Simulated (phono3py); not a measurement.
# Thermal conductivity of MgO

Periclase (MgO) in the cubic space group Fm3̄m, with a = 4.161 Å. LDA force constants from the unnamed code, conductivity by phono3py; third-order terms from a 4 × 4 × 4 supercell, between atoms up to 5.2 Å apart, 25 × 25 × 25 phonon wavevectors.

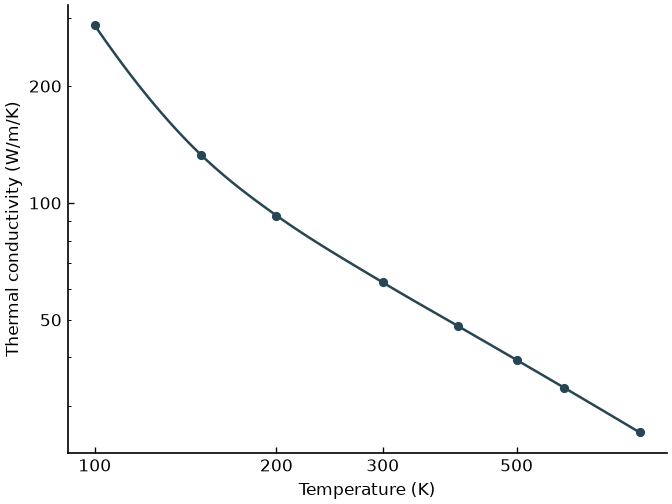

At 300 K the lattice conducts 62 W/m/K. From 300 K up the conductivity falls as T to the power −0.91, near but not exactly 1/T. Three-phonon scattering and scattering by natural isotopes are included in the relaxation-time approximation, which counts normal processes as resistive and so tends to lie low. Four-phonon processes, which would lower the values, aren't included, nor are surfaces and defects, which limit real samples at low temperature.

Values given without a source come from calculations.

Measured cost: 6.5 min on 8 threads of Intel Xeon 6975P-C (Granite Rapids), shared host (phono3py, three-phonon scattering from given force constants, LDA, MgO, 2 atoms in the unit cell, supercell 4×4×4, third-order supercell 4×4×4, dense mesh 25×25×25). The earlier runs whose files it reads are not counted.
